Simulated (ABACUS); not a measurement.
Band-structure run of GaGeTe (part 1 of 2)

GaGeTe (6 atoms in the cell), computed with Kohn-Sham DFT of a periodic cell, LDA, GBRV ultrasoft 1.5 LDA, no spin polarisation (ABACUS 3.10.1).

The structure derives from a Materials Project entry. It belongs to a series of runs on one base structure; here: bands on the converged density.

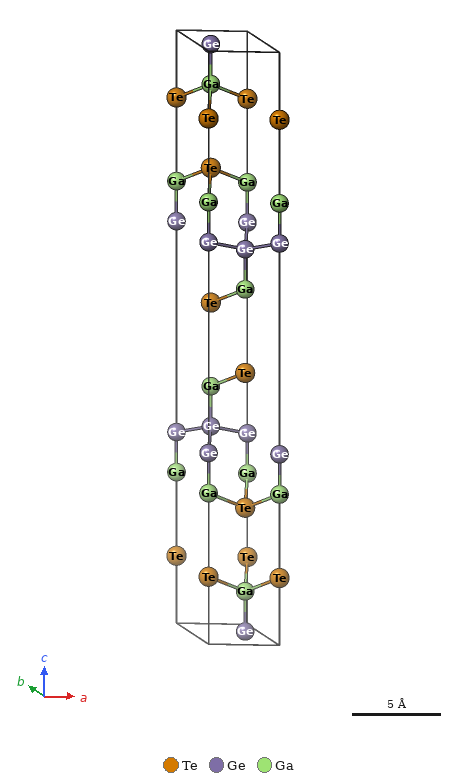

The structure (ball-and-stick view of the cell 3 times as large as that of the calculation, set on its symmetry axes, seen at an oblique angle). An atom can appear more than once, as a periodic image. Near neighbours in the periodic cell (some may lie outside the picture): Te has 3 Ga at 2.67 Å; Ge has 1 Ga at 2.44 Å and 3 Ge at 2.48 Å; Ga has 1 Ge at 2.44 Å and 3 Te at 2.67 Å.

**Key numbers**

```json
{"quantity": "outcome", "value": "converged"}
{"quantity": "space group (tolerance 0.01 Å)", "value": "R-3m (166)"}
{"quantity": "electrons treated", "value": "78"}
{"quantity": "Fermi energy", "value": "6.249 eV"}
{"quantity": "gap on the band path", "value": "0.11 eV"}
{"quantity": "hardware", "value": "4 threads of Intel Xeon @ 2.50GHz (Skylake/Cascade Lake), 189 GiB of memory available, shared host"}
{"quantity": "wall time", "value": "8.1 min (CPU time 32 min)"}
{"quantity": "peak memory", "value": "3 GiB"}
```

**Input**
```
INPUT_PARAMETERS
suffix              GaGeTe
calculation         nscf
basis_type          pw
pseudo_dir          ./
symmetry            -1
dft_functional      pz
ecutwfc             40.0
pseudo_rcut         10
nspin               1
nbands              53
ks_solver           dav
smearing_method     fd
smearing_sigma      0.00367493
scf_thr             1e-08
scf_nmax            100
mixing_type         broyden
mixing_beta         0.7
ecutrho             320.0
init_chg            file
pw_diag_thr         1e-07
out_band            1
kpar                4
```

**File STRU**
```
ATOMIC_SPECIES
Te 127.6000 te_lda_v1.uspp.F.UPF
Ge 72.6300 ge_lda_v1.4.uspp.F.UPF
Ga 69.7230 ga_lda_v1.4.uspp.F.UPF

LATTICE_CONSTANT
1.8897261246

LATTICE_VECTORS
2.0360825463 1.1755328062 12.0049082522
-2.0360825463 1.1755328062 12.0049082522
0.0000000000 -2.3510656124 12.0049082522

ATOMIC_POSITIONS
Direct

Te
0.0
2
0.8863652500 0.8863652500 0.8863652500 1 1 1
0.1136347500 0.1136347500 0.1136347500 1 1 1

Ge
0.0
2
0.6777631300 0.6777631300 0.6777631300 1 1 1
0.3222368700 0.3222368700 0.3222368700 1 1 1

Ga
0.0
2
0.7454070300 0.7454070300 0.7454070300 1 1 1
0.2545929700 0.2545929700 0.2545929700 1 1 1
```

**File KPT**
```
K_POINTS
13
Line
0.00000000 0.00000000 0.00000000 6 // G
0.50000000 0.00000000 0.00000000 6 // L
0.50000000 0.17305902 -0.17305902 1 // B1
0.82694098 0.50000000 0.17305902 6 // B
0.50000000 0.50000000 0.50000000 6 // Z
0.00000000 0.00000000 0.00000000 6 // G
0.33652951 0.00000000 -0.33652951 1 // X
0.66347049 0.33652951 0.00000000 6 // Q
0.50000000 0.50000000 0.00000000 6 // F
0.66347049 0.66347049 0.17305902 6 // P1
0.50000000 0.50000000 0.50000000 1 // Z
0.50000000 0.00000000 0.00000000 6 // L
0.82694098 0.33652951 0.33652951 1 // P
```

Launch command:
```bash
OMP_NUM_THREADS=1 mpirun -np 4 abacus > log
```

**What the program printed**
```
ABACUS v3.10.1

               Atomic-orbital Based Ab-initio Computation at UStc

 ------------------------------------------------------------------------------------

 READING GENERAL INFORMATION
                           global_out_dir = OUT.GaGeTe/
                           global_in_card = INPUT
                               pseudo_dir = ./
                              orbital_dir =
                                    DSIZE = 4
                                    GSIZE = 1

 READING UNITCELL INFORMATION
                                    ntype = 3
                  lattice constant (Bohr) = 1.88973
              lattice constant (Angstrom) = 1

 READING ATOM TYPE 1
                               atom label = Te
                      L=0, number of zeta = 1
                      L=1, number of zeta = 1
                      L=2, number of zeta = 1
             number of atom for this type = 2

 READING ATOM TYPE 2
                               atom label = Ge
                      L=0, number of zeta = 1
                      L=1, number of zeta = 1
                      L=2, number of zeta = 1
             number of atom for this type = 2

 READING ATOM TYPE 3
                               atom label = Ga
                      L=0, number of zeta = 1
                      L=1, number of zeta = 1
                      L=2, number of zeta = 1
             number of atom for this type = 2

                        TOTAL ATOM NUMBER = 6
DIRECT COORDINATES
    atom                   x                   y                   z     mag                  vx                  vy                  vz
taud_Te1            0.8863652500        0.8863652500        0.8863652500  0.0000        0.0000000000        0.0000000000        0.0000000000
taud_Te2            0.1136347500        0.1136347500        0.1136347500  0.0000        0.0000000000        0.0000000000        0.0000000000
taud_Ge1            0.6777631300        0.6777631300        0.6777631300  0.0000        0.0000000000        0.0000000000        0.0000000000
taud_Ge2            0.3222368700        0.3222368700        0.3222368700  0.0000        0.0000000000        0.0000000000        0.0000000000
taud_Ga1            0.7454070300        0.7454070300        0.7454070300  0.0000        0.0000000000        0.0000000000        0.0000000000
taud_Ga2            0.2545929700        0.2545929700        0.2545929700  0.0000        0.0000000000        0.0000000000        0.0000000000

                          Volume (Bohr^3) = 1163.42
                             Volume (A^3) = 172.401

 Lattice vectors: (Cartesian coordinate: in unit of a_0)
             +2.03608            +1.17553            +12.0049
             -2.03608            +1.17553            +12.0049
                   +0            -2.35107            +12.0049
 Reciprocal vectors: (Cartesian coordinate: in unit of 2 pi/a_0)
             +0.24557            +0.14178          +0.0277664
             -0.24557            +0.14178          +0.0277664
                   +0           -0.283559          +0.0277664
 The esolver type has been set to : ksdft_pw

                PAO radial cut off (Bohr) = 10

 Read in pseudopotential file is te_lda_v1.uspp.F.UPF
                     pseudopotential type = US
          exchange-correlation functional = PZ
                 nonlocal core correction = 1
                        valence electrons = 6
                                     lmax = 2
                           number of zeta = 2
                     number of projectors = 5
                           L of projector = 0
                           L of projector = 0
                           L of projector = 1
                           L of projector = 1
                           L of projector = 2
                PAO radial cut off (Bohr) = 10

 Read in pseudopotential file is ge_lda_v1.4.uspp.F.UPF
                     pseudopotential type = US
          exchange-correlation functional = PZ
                 nonlocal core correction = 1
                        valence electrons = 14
                                     lmax = 2
                           number of zeta = 3
                     number of projectors = 6
                           L of projector = 0
                           L of projector = 0
                           L of projector = 1
                           L of projector = 1
                           L of projector = 2
                           L of projector = 2
                PAO radial cut off (Bohr) = 10

 Read in pseudopotential file is ga_lda_v1.4.uspp.F.UPF
                     pseudopotential type = US
          exchange-correlation functional = PZ
                 nonlocal core correction = 1
                        valence electrons = 19
                                     lmax = 2
                           number of zeta = 4
                     number of projectors = 6
                           L of projector = 0
                           L of projector = 0
                           L of projector = 1
                           L of projector = 1
                           L of projector = 2
                           L of projector = 2
     initial pseudo atomic orbital number = 50

 SETUP THE ELECTRONS NUMBER
            electron number of element Te = 6
      total electron number of element Te = 12
            electron number of element Ge = 14
      total electron number of element Ge = 28
            electron number of element Ga = 19
      total electron number of element Ga = 38
            AUTOSET number of electrons:  = 78
                           occupied bands = 39
                                   NBANDS = 53
                                   NLOCAL = 54

%%%%%%%%%%%%%%%%%%%%%%%%%%%%%%%%%%%%%%%%%%%%%%%%%%%%%%%%%%%%%%%%%%%%%%%%%%%%%%%%%%%%%%%%%%%%%%%%%%%%%%%%%%
 Warning: the number of valence electrons in pseudopotential > 4 for Ge: [Ar] 3d10 4s2 4p2
 Warning: the number of valence electrons in pseudopotential > 3 for Ga: [Ar] 3d10 4s2 4p1
 Pseudopotentials with additional electrons can yield (more) accurate outcomes, but may be less efficient.
 If you're confident that your chosen pseudopotential is appropriate, you can safely ignore this warning.
%%%%%%%%%%%%%%%%%%%%%%%%%%%%%%%%%%%%%%%%%%%%%%%%%%%%%%%%%%%%%%%%%%%%%%%%%%%%%%%%%%%%%%%%%%%%%%%%%%%%%%%%%%

 SETUP THE PLANE WAVE BASIS
 energy cutoff for charge/potential (unit:Ry) = 160
            fft grid for charge/potential = [ 96, 96, 96 ]
                        fft grid division = [ 1, 1, 1 ]
        big fft grid for charge/potential = [ 135, 135, 135 ]
                                     nbxx = 2460375
                                     nrxx = 884736

 SETUP PLANE WAVES FOR CHARGE/POTENTIAL
                    number of plane waves = 39763
                         number of sticks = 2237

 PARALLEL PW FOR CHARGE/POTENTIAL
     PROC   COLUMNS(POT)             PW
        1           2237          39763
 --------------- sum -------------------
        1           2237          39763
                            number of |g| = 3103
                                  max |g| = 14.4718
                                  min |g| = 0

 energy cutoff for dense charge/potential (unit:Ry) = 320
      fft grid for dense charge/potential = [ 135, 135, 135 ]
                                     nrxx = 2460375

 SETUP PLANE WAVES FOR dense CHARGE/POTENTIAL
                    number of plane waves = 112209
                         number of sticks = 4441

 PARALLEL PW FOR dense CHARGE/POTENTIAL
     PROC   COLUMNS(POT)             PW
        1           4441         112209
 --------------- sum -------------------
        1           4441         112209
                            number of |g| = 8010
                                  max |g| = 28.9448
                                  min |g| = 0

----------- Double Check Mixing Parameters Begin ------------
mixing_type: broyden
mixing_beta: 0.7
mixing_gg0: 1
mixing_gg0_min: 0.1
mixing_ndim: 8
----------- Double Check Mixing Parameters End ------------

 SETUP K-POINTS
                                    nspin = 1
                                   nkstot = 58
K-POINTS DIRECT COORDINATES
 KPOINTS    DIRECT_X    DIRECT_Y    DIRECT_Z  WEIGHT
       1  0.00000000  0.00000000  0.00000000  1.0000
       2  0.08333333  0.00000000  0.00000000  1.0000
       3  0.16666667  0.00000000  0.00000000  1.0000
       4  0.25000000  0.00000000  0.00000000  1.0000
       5  0.33333333  0.00000000  0.00000000  1.0000
       6  0.41666667  0.00000000  0.00000000  1.0000
       7  0.50000000  0.00000000  0.00000000  1.0000
       8  0.50000000  0.02884317 -0.02884317  1.0000
       9  0.50000000  0.05768634 -0.05768634  1.0000
      10  0.50000000  0.08652951 -0.08652951  1.0000
      11  0.50000000  0.11537268 -0.11537268  1.0000
      12  0.50000000  0.14421585 -0.14421585  1.0000
      13  0.50000000  0.17305902 -0.17305902  1.0000
      14  0.82694098  0.50000000  0.17305902  1.0000
      15  0.77245082  0.50000000  0.22754918  1.0000
      16  0.71796065  0.50000000  0.28203935  1.0000
      17  0.66347049  0.50000000  0.33652951  1.0000
      18  0.60898033  0.50000000  0.39101967  1.0000
      19  0.55449016  0.50000000  0.44550984  1.0000
      20  0.50000000  0.50000000  0.50000000  1.0000
      21  0.41666667  0.41666667  0.41666667  1.0000
      22  0.33333333  0.33333333  0.33333333  1.0000
      23  0.25000000  0.25000000  0.25000000  1.0000
      24  0.16666667  0.16666667  0.16666667  1.0000
      25  0.08333333  0.08333333  0.08333333  1.0000
      26  0.00000000  0.00000000  0.00000000  1.0000
      27  0.05608825  0.00000000 -0.05608825  1.0000
      28  0.11217650  0.00000000 -0.11217650  1.0000
      29  0.16826475  0.00000000 -0.16826475  1.0000
      30  0.22435301  0.00000000 -0.22435301  1.0000
[... 28 further k points ...]

           k-point number in this process = 15
       minimum distributed K point number = 14

[... K-POINTS CARTESIAN COORDINATES: 15 rows ...]

[... K-POINTS DIRECT COORDINATES: 15 rows ...]

 SETUP PLANE WAVES FOR WAVE FUNCTIONS
     energy cutoff for wavefunc (unit:Ry) = 40
              fft grid for wave functions = [ 96, 96, 96 ]
                    number of plane waves = 6451
                         number of sticks = 661

 PARALLEL PW FOR WAVE FUNCTIONS
     PROC   COLUMNS(POT)             PW
        1            661           6451
 --------------- sum -------------------
        1            661           6451

 SETUP NONLOCAL PSEUDOPOTENTIALS IN PLANE WAVE BASIS
 Te non-local projectors:
 projector 1 L=0
 projector 2 L=0
 projector 3 L=1
 projector 4 L=1
 projector 5 L=2
 Ge non-local projectors:
 projector 1 L=0
 projector 2 L=0
 projector 3 L=1
 projector 4 L=1
 projector 5 L=2
 projector 6 L=2
 Ga non-local projectors:
 projector 1 L=0
 projector 2 L=0
 projector 3 L=1
 projector 4 L=1
 projector 5 L=2
 projector 6 L=2
      TOTAL NUMBER OF NONLOCAL PROJECTORS = 98

 Init Non-Local PseudoPotential table :
 Init Non-Local-Pseudopotential done.

                                     npwx = 5001

 Make real space PAO into reciprocal space.
       max mesh points in Pseudopotential = 771
     dq(describe PAO in reciprocal space) = 0.01
                                    max q = 763

 number of pseudo atomic orbitals for Te is 2
WARNING: norm of atomic wavefunction # 2 of atomic type Te is 0.999977, renormalized

 number of pseudo atomic orbitals for Ge is 3
WARNING: norm of atomic wavefunction # 3 of atomic type Ge is 0.999823, renormalized

 number of pseudo atomic orbitals for Ga is 4
WARNING: norm of atomic wavefunction # 4 of atomic type Ga is 0.999973, renormalized

 -------------------------------------------
 NONSELF-CONSISTENT
 -------------------------------------------

                                 init_chg = file
 try to read charge from file
 Read in the charge density: OUT.GaGeTe//GaGeTe-CHARGE-DENSITY.restart

 PW ALGORITHM --------------- ION=   1  ELEC=   1--------------------------------

 k(1/58) Iter steps (avg)=18 threshold=1e-07
 k(2/58) Iter steps (avg)=22 threshold=1e-07
 k(3/58) Iter steps (avg)=16 threshold=1e-07
 k(4/58) Iter steps (avg)=13 threshold=1e-07
 k(5/58) Iter steps (avg)=14 threshold=1e-07
 k(6/58) Iter steps (avg)=14 threshold=1e-07
 k(7/58) Iter steps (avg)=24 threshold=1e-07
 k(8/58) Iter steps (avg)=27 threshold=1e-07
 k(9/58) Iter steps (avg)=18 threshold=1e-07
 k(10/58) Iter steps (avg)=24 threshold=1e-07
 k(11/58) Iter steps (avg)=24 threshold=1e-07
 k(12/58) Iter steps (avg)=21 threshold=1e-07
 k(13/58) Iter steps (avg)=15 threshold=1e-07
 k(14/58) Iter steps (avg)=14 threshold=1e-07
 k(15/58) Iter steps (avg)=30 threshold=1e-07
[... levels at 15 k points of this process ...]

 Density error is 0.00000000000
                          Error Threshold = 1.00000000000e-07
----------------------------------------------------------
     Energy           Rydberg                 eV
```
